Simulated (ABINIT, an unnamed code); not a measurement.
## How the form of the self-energy moves the gap of Cu2O (Cuprite)

How much does the gap of Cu2O (Cuprite) depend on the approximation to the self-energy?

Method: LDA and many-body steps on it, plane waves, in ABINIT 10.8.3.

The database entry behind the starting cell differs from later determinations by our own check (0.1 to 0.3 % short, probably kX units), so it need not match the best structure at ambient conditions.

## 1. The starting structure

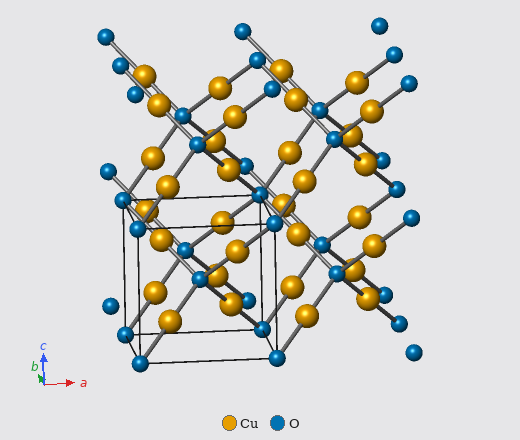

The cell as given, slightly off an axis (copper orange, oxygen blue). 2×2×2 cells are drawn. Bonds to atoms that aren't drawn are left out. Some periodic images of atoms are drawn too.

As a file:

```cif
data_structure
_symmetry_space_group_name_H-M 'Pn-3m:1'
_symmetry_Int_Tables_number 224
_cell_length_a 4.2600
_cell_length_b 4.2600
_cell_length_c 4.2600
_cell_angle_alpha 90.000
_cell_angle_beta 90.000
_cell_angle_gamma 90.000
_cell_volume 77.31
loop_
_atom_site_label
_atom_site_type_symbol
_atom_site_symmetry_multiplicity
_atom_site_Wyckoff_symbol
_atom_site_fract_x
_atom_site_fract_y
_atom_site_fract_z
_atom_site_occupancy
Cu1 Cu 4 b 0.25000 0.25000 0.25000 1
O1 O 2 a 0.00000 0.00000 0.00000 1
```

The cell and positions come from the Crystallography Open Database and are kept as given unless a step says otherwise.

## 2. Empty states on the mesh, 4×4×4 mesh, 276 bands

This step: ABINIT 10.8.3; DFT, LDA, plane waves, norm-conserving pseudopotentials.

The sums over transitions need many empty states on a uniform mesh; this step solves for them.

The input, run.abi:

```
acell 3*1.0 Angstrom
rprim 
  4.260000000000 0.000000000000 0.000000000000
  0.000000000000 4.260000000000 0.000000000000
  0.000000000000 0.000000000000 4.260000000000
ntypat 2
znucl 29 8
natom 6
typat 1 1 1 1 2 2
xred 
  0.250000000000 0.250000000000 0.250000000000
  0.250000000000 0.750000000000 0.750000000000
  0.750000000000 0.750000000000 0.250000000000
  0.750000000000 0.250000000000 0.750000000000
  0.000000000000 0.000000000000 0.000000000000
  0.500000000000 0.500000000000 0.500000000000
pp_dirpath "pseudos"
pseudos "Cu.upf, O.upf"
ecut 38
ngkpt 4 4 4
nshiftk 1
shiftk 0 0 0
kptopt 1
chksymbreak 0
iscf -2
irdden 1
istwfk *1
nband 276
nbdbuf 24
tolwfr 1e-09
nstep 60
prtvol 0
indata_prefix "in"
outdata_prefix "out"
tmpdata_prefix "tmp"
```

Command:

```sh
> OMP_NUM_THREADS=1 mpirun -n 4 abinit run.abi > log
```

Numbers of over 12 decimals in the logs are rounded to 6 here.

The program printed:

```text
.Version 10.8.3 of ABINIT. v10.8.2 released Aug 2026.

 Symmetries : space group Pn -3 m (#224); Bravais cP (primitive cubic)
[... echo of the input left out ...]
== DATASET  1 ==================================================================
-   mpi_nproc: 4, omp_nthreads: 1 (-1 if OMP is not activated)

--- !DatasetInfo
iteration_state: {dtset: 1, }
dimensions: {natom: 6, nkpt: 10, mband: 276, nsppol: 1, nspinor: 1, nspden: 1, mpw: 5904, }
cutoff_energies: {ecut:  38.0, pawecutdg:  -1.0, }
[...]
4.06125    4.06125    4.06125    4.07980    4.07980    4.07980    4.10036    4.10036
   4.10036    4.14367    4.17839    4.17996    4.18038    4.18519    4.18562    4.18752
   4.21497    4.21855    4.22255    4.22755
 prteigrs : prtvol=0 or 1, do not print more k-points.

== END DATASET(S) ==============================================================
================================================================================

 -outvars: echo values of variables after computation  --------
            nband         276
             nkpt          10
          spgroup         224
 [... the other variables as echoed above ...]

 Calculation completed.
```

It took 3.2 min on 4 MPI ranks of Arm Neoverse V2, shared host; peak memory 0.61 GiB.

Numbers from this step:

```yaml
gap: 0.5080 eV
k_of_the_valence_top: 0, 0, 0
k_of_the_conduction_bottom: 0, 0, 0
least_direct_gap: 0.5080 eV
k_points_computed: 10
lowest_point_of_the_top_converged_band_above_the_valence_top: 102.2843 eV
```

On this mesh the gap is 0.508 eV.

The density comes from a self-consistent run that is not shown.

## 3. Screening, 4×4×4 mesh, 128 bands, screening to 114.3 eV

The RPA dielectric matrix is built and inverted for each q.

This step: RPA screening on LDA, plane waves, norm-conserving pseudopotentials.

run.abi, as its differences from that of step 2:

```diff
@@ -24,10 +24,11 @@
 chksymbreak 0
-iscf -2
-irdden 1
 istwfk *1
-nband 276
-nbdbuf 24
-tolwfr 1e-09
-nstep 60
-prtvol 0
+occopt 1
+irdwfk 1
+optdriver 3
+nband 128
+ecuteps 4.2
+inclvkb 2
+awtr 1
+symchi 1
 indata_prefix "in"
```

The program printed:

```text
.Version 10.8.3 of ABINIT. v10.8.2 released Aug 2026.

 Symmetries : space group Pn -3 m (#224); Bravais cP (primitive cubic)
[... echo of the input left out ...]
== DATASET  1 ==================================================================
-   mpi_nproc: 4, omp_nthreads: 1 (-1 if OMP is not activated)

--- !DatasetInfo
iteration_state: {dtset: 1, }
dimensions: {natom: 6, nkpt: 10, mband: 128, nsppol: 1, nspinor: 1, nspden: 1, mpw: 5904, }
cutoff_energies: {ecut:  38.0, pawecutdg:  -1.0, }
electrons: {nelect:   8.80000000E+01, charge:   0.00000000E+00, occopt:   1.00000000E+00, tsmear:   1.00000000E-02, }

 SCREENING: Calculation of the susceptibility and dielectric matrices

 Based on a program developped by R.W. Godby, V. Olevano, G. Onida, and L. Reining.
 Incorporated in ABINIT by V. Olevano, G.-M. Rignanese, and M. Torrent.
.Using double precision arithmetic ; gwpc =  8

[... cell and pseudopotentials left out ...]
--------------------------------------------------------------------------------

 ==== K-mesh for the wavefunctions ====
 Number of points in the irreducible wedge :    10
[... list of points left out ...]
 Together with 48 symmetry operations and time-reversal symmetry
 yields    64 points in the full Brillouin Zone.

 ==== Q-mesh for the screening function ====
 Number of points in the irreducible wedge :    10
[... list of points left out ...]
 Together with 48 symmetry operations and time-reversal symmetry
 yields    64 points in the full Brillouin Zone.

 setmesh: FFT mesh size selected  =    30x   30x   30
          total number of points  =        27000

 vcoul_init : cutoff-mode = AUXILIARY_FUNCTION
 q-points for optical limit:   1
     1)      0.000010    0.000020    0.000030

- screening: taking advantage of time-reversal symmetry
- Maximum band index for partially occupied states nbvw = 44
- Remaining bands to be divided among processors   nbcw = 84
- Number of bands treated by each node ~21

 Number of electrons calculated from density =   88.0000; Expected =   88.0000
 average of density, n =  0.168678
 r_s =    1.1228
 omega_plasma =   39.6172 [eV]

 calculating chi0 at frequencies [eV] :
  1    0.000000E+00    0.000000E+00
  2    0.000000E+00    3.961724E+01

--------------------------------------------------------------------------------
  q-point number  1        q = ( 0.000000, 0.000000, 0.000000) [r.l.u.]
--------------------------------------------------------------------------------
[... chi0 elements left out ...]
 For q-point:  0.000010 0.000020 0.000030
  dielectric constant =  11.4296
  dielectric constant without local fields =  12.0479

  Average fulfillment of the sum rule on Im[epsilon] for q-point    1 :     28.82  [%]
[... wings left out ...]
  q-point number  2        q = ( 0.250000, 0.000000, 0.000000) [r.l.u.]
--------------------------------------------------------------------------------
[... chi0 elements left out ...]
  Average fulfillment of the sum rule on Im[epsilon] for q-point    2 :     36.20  [%]

 [... 8 further q-points ...]
```

It took 2.1 min on 4 MPI ranks; peak memory 1.8 GiB; 8.5 min of CPU time.

Numbers from this step:

* ε∞ with local fields, on this mesh, along the program's q direction: 11.43
* the same without local fields: 12.05
* plasma frequency: 39.62 eV
* plane waves in the screening matrix: 203

Local fields lower ε∞ by 5 %.

## 4. G0W0, Godby-Needs plasmon pole

The self-energy is evaluated for the states that the input lists, and the levels follow from it, in one-shot runs by the linearised quasiparticle equation.

This step: G0W0 on LDA, plane waves, norm-conserving pseudopotentials.

run.abi, as its differences from that of step 3:

```diff
@@ -27,8 +27,15 @@
 irdwfk 1
-optdriver 3
+optdriver 4
 nband 128
+gwcalctyp 0
+ecutsigx 38
+symsigma 1
+nkptgw 1
+kptgw 
+  0.0000000000 0.0000000000 0.0000000000
+bdgw 
+  42 47
 ecuteps 4.2
-inclvkb 2
-awtr 1
-symchi 1
+irdscr 1
+ppmodel 1
 indata_prefix "in"
```

The program printed:

```text
.Version 10.8.3 of ABINIT. v10.8.2 released Aug 2026.

 Symmetries : space group Pn -3 m (#224); Bravais cP (primitive cubic)
[... echo of the input left out ...]
== DATASET  1 ==================================================================
-   mpi_nproc: 4, omp_nthreads: 1 (-1 if OMP is not activated)

--- !DatasetInfo
iteration_state: {dtset: 1, }
dimensions: {natom: 6, nkpt: 10, mband: 128, nsppol: 1, nspinor: 1, nspden: 1, mpw: 5904, }
cutoff_energies: {ecut:  38.0, pawecutdg:  -1.0, }
electrons: {nelect:   8.80000000E+01, charge:   0.00000000E+00, occopt:   1.00000000E+00, tsmear:   1.00000000E-02, }

 SIGMA: Calculation of the GW corrections

 Based on a program developped by R.W. Godby, V. Olevano, G. Onida, and L. Reining.
 Incorporated in ABINIT by V. Olevano, G.-M. Rignanese, and M. Torrent.
.Using double precision arithmetic ; gwpc =  8

[... cell and pseudopotentials left out ...]
--------------------------------------------------------------------------------

 ==== K-mesh for the wavefunctions ====
 Number of points in the irreducible wedge :    10
[... list of points left out ...]
 Together with 48 symmetry operations and time-reversal symmetry
 yields    64 points in the full Brillouin Zone.

 ==== Q-mesh for screening function ====
 Number of points in the irreducible wedge :    10
[... list of points left out ...]
 Together with 48 symmetry operations and time-reversal symmetry
 yields    64 points in the full Brillouin Zone.

 vcoul_init : cutoff-mode = AUXILIARY_FUNCTION
 q-points for optical limit:   1
     1)      0.000010    0.000020    0.000030
 setmesh: FFT mesh size selected  =    48x   48x   48
          total number of points  =       110592

 Number of electrons calculated from density =   88.0000; Expected =   88.0000
 average of density, n =  0.168678
 r_s =    1.1228
 omega_plasma =   39.6172 [eV]

 === KS Band Gaps ===
  >>>> For spin  1
   Minimum direct gap =   0.5079 [eV], located at k-point      :   0.0000  0.0000  0.0000
   Fundamental gap    =   0.5079 [eV], Top of valence bands at :   0.0000  0.0000  0.0000
                                       Bottom of conduction at :   0.0000  0.0000  0.0000
 SIGMA fundamental parameters:
 PLASMON POLE MODEL  1
 number of plane-waves for SigmaX                 5743
 number of plane-waves for SigmaC and W            203
 number of plane-waves for wavefunctions          5743
 number of bands                                   128
 number of independent spin polarizations            1
 number of spinorial components                      1
 number of k-points in IBZ                          10
 number of q-points in IBZ                          10
 number of symmetry operations                      48
 number of k-points in BZ                           64
 number of q-points in BZ                           64
 number of frequencies for dSigma/dE                 9
 frequency step for dSigma/dE [eV]                0.25
 number of omega for Sigma on real axis              0
 max omega for Sigma on real axis  [eV]           0.00
 zcut for avoiding poles [eV]                     0.10

 EPSILON^-1 parameters (SCR file):
 dimension of the eps^-1 matrix on file            203
 dimension of the eps^-1 matrix used               203
 number of plane-waves for wavefunctions          5743
 number of bands                                   128
 number of q-points in IBZ                          10
 number of frequencies                               2
 number of real frequencies                          1
 number of imag frequencies                          1

 matrix elements of self-energy operator (all in [eV])

 Perturbative Calculation

--- !SelfEnergy_ee
iteration_state: {dtset: 1, }
kpoint     : [   0.000,    0.000,    0.000, ]
spin       : 1
KS_gap     :    0.508
QP_gap     :    1.342
Delta_QP_KS:    0.834
data: !SigmaeeData |
     Band     E0 <VxcDFT>   SigX SigC(E0)      Z dSigC/dE  Sig(E)    E-E0       E
       42   5.725 -29.288 -35.274   6.129   0.747  -0.339 -29.182   0.107   5.831
       43   5.725 -29.288 -35.274   6.129   0.747  -0.339 -29.182   0.107   5.831
       44   5.725 -29.288 -35.274   6.129   0.747  -0.339 -29.182   0.107   5.831
       45   6.232 -27.936 -25.506  -1.186   0.756  -0.323 -26.995   0.941   7.173
       46   6.919 -10.402  -6.506  -3.366   0.820  -0.219  -9.967   0.435   7.353
       47   6.919 -10.402  -6.506  -3.366   0.820  -0.219  -9.967   0.435   7.353

== END DATASET(S) ==============================================================
================================================================================

 -outvars: echo values of variables after computation  --------
           etotal      0.0000000000E+00
            nband         128
             nkpt          10
          spgroup         224
 [... the other variables as echoed above ...]

 Calculation completed.
```

Run time: 6.8 s. Hardware: 4 MPI ranks; peak memory 1.6 GiB.

This step gave:

```yaml
g0w0_gap_on_the_points_computed: 1.342 eV
starting_gap_on_the_mesh: 0.5080 eV
k_of_the_valence_top: 0, 0, 0
k_of_the_conduction_bottom: 0, 0, 0
z_at_the_valence_top: 0.747
z_at_the_conduction_bottom: 0.756
least_direct_g0w0_gap_on_the_computed_points: 1.342 eV
```

The gap on the mesh goes from 0.51 eV to 1.34 eV, a correction of +0.83 eV.

## 5. G0W0, Hybertsen-Louie plasmon pole

run.abi, as its differences from that of step 4:

```diff
@@ -39,3 +39,3 @@
 irdscr 1
-ppmodel 1
+ppmodel 2
 indata_prefix "in"
```

The program printed:

```text
.Version 10.8.3 of ABINIT. v10.8.2 released Aug 2026.

 Symmetries : space group Pn -3 m (#224); Bravais cP (primitive cubic)
[... echo of the input left out ...]
== DATASET  1 ==================================================================
-   mpi_nproc: 4, omp_nthreads: 1 (-1 if OMP is not activated)

--- !DatasetInfo
iteration_state: {dtset: 1, }
dimensions: {natom: 6, nkpt: 10, mband: 128, nsppol: 1, nspinor: 1, nspden: 1, mpw: 5904, }
cutoff_energies: {ecut:  38.0, pawecutdg:  -1.0, }
electrons: {nelect:   8.80000000E+01, charge:   0.00000000E+00, occopt:   1.00000000E+00, tsmear:   1.00000000E-02, }

 SIGMA: Calculation of the GW corrections

 Based on a program developped by R.W. Godby, V. Olevano, G. Onida, and L. Reining.
 Incorporated in ABINIT by V. Olevano, G.-M. Rignanese, and M. Torrent.
.Using double precision arithmetic ; gwpc =  8

[... cell and pseudopotentials left out ...]
--------------------------------------------------------------------------------

 ==== K-mesh for the wavefunctions ====
 Number of points in the irreducible wedge :    10
[... list of points left out ...]
 Together with 48 symmetry operations and time-reversal symmetry
 yields    64 points in the full Brillouin Zone.

 ==== Q-mesh for screening function ====
 Number of points in the irreducible wedge :    10
[... list of points left out ...]
 Together with 48 symmetry operations and time-reversal symmetry
 yields    64 points in the full Brillouin Zone.

 vcoul_init : cutoff-mode = AUXILIARY_FUNCTION
 q-points for optical limit:   1
     1)      0.000010    0.000020    0.000030
 setmesh: FFT mesh size selected  =    48x   48x   48
          total number of points  =       110592

 Number of electrons calculated from density =   88.0000; Expected =   88.0000
[...]
number of k-points in BZ                           64
 number of q-points in BZ                           64
 number of frequencies for dSigma/dE                 9
 frequency step for dSigma/dE [eV]                0.25
 number of omega for Sigma on real axis              0
 max omega for Sigma on real axis  [eV]           0.00
 zcut for avoiding poles [eV]                     0.10

 EPSILON^-1 parameters (SCR file):
 dimension of the eps^-1 matrix on file            203
 dimension of the eps^-1 matrix used               203
 number of plane-waves for wavefunctions          5743
 number of bands                                   128
 number of q-points in IBZ                          10
 number of frequencies                               2
 number of real frequencies                          1
 number of imag frequencies                          1

 matrix elements of self-energy operator (all in [eV])

 Perturbative Calculation

--- !SelfEnergy_ee
iteration_state: {dtset: 1, }
kpoint     : [   0.000,    0.000,    0.000, ]
spin       : 1
KS_gap     :    0.508
QP_gap     :    1.576
Delta_QP_KS:    1.068
data: !SigmaeeData |
     Band     E0 <VxcDFT>   SigX SigC(E0)      Z dSigC/dE  Sig(E)    E-E0       E
       42   5.725 -29.288 -35.274   5.607   0.864  -0.157 -29.616  -0.328   5.397
       43   5.725 -29.288 -35.274   5.607   0.864  -0.157 -29.616  -0.328   5.397
       44   5.725 -29.288 -35.274   5.607   0.864  -0.157 -29.616  -0.328   5.397
       45   6.232 -27.936 -25.506  -1.575   0.866  -0.154 -27.195   0.741   6.973
       46   6.919 -10.402  -6.506  -3.901   0.888  -0.127 -10.407  -0.005   6.914
       47   6.919 -10.402  -6.506  -3.901   0.888  -0.127 -10.407  -0.005   6.914

== END DATASET(S) ==============================================================
================================================================================

 -outvars: echo values of variables after computation  --------
           etotal      0.0000000000E+00
            nband         128
             nkpt          10
          spgroup         224
 [... the other variables as echoed above ...]

 Calculation completed.
```

Wall time 6.7 s (4 MPI ranks); peak memory 1.6 GiB; 26 s of CPU time.

This step gave:

| Item | Value |
| --- | --- |
| G0W0 gap on the points computed | 1.517 eV |
| starting gap on the mesh | 0.5080 eV |
| k of the valence top | 0, 0, 0 |
| k of the conduction bottom | 0, 0, 0 |
| Z at the valence top | 0.864 |
| Z at the conduction bottom | 0.888 |
| least direct G0W0 gap on the computed points | 1.517 eV |

Against G0W0 in ABINIT (4×4×4 mesh, 128 bands, screening to 114.3 eV, Godby-Needs plasmon pole), the gap moves by +0.175 eV.

(Continued in part 2 of 2.)

[Paths, hosts, dates, memory and timing lines, banners, echoed tables and standing remarks are left out of the program output.]

[Logs are printed without paths, hosts, clocks, repeated set-up lines and the standing remarks that a program may print on its own settings, such as how far it seeks lower states.]

[Runs of the session that timed out or met a known fault of the program may be left out.]

[Hosts, paths, dates, database ids (printed as entryN), source tags and the programs' standing remarks are cut or masked in the printed files.]

[G0W0 gaps are taken among the corrected bands and points alone; a level outside them can change the order at an edge.]

[Where the unnamed code stands beside ABINIT at settings called matched, ABINIT's density can come from a denser mesh and the files from another edition; pairs whose starting gaps differed by over 0.03 eV were left out, so agreement reads better than it is.]
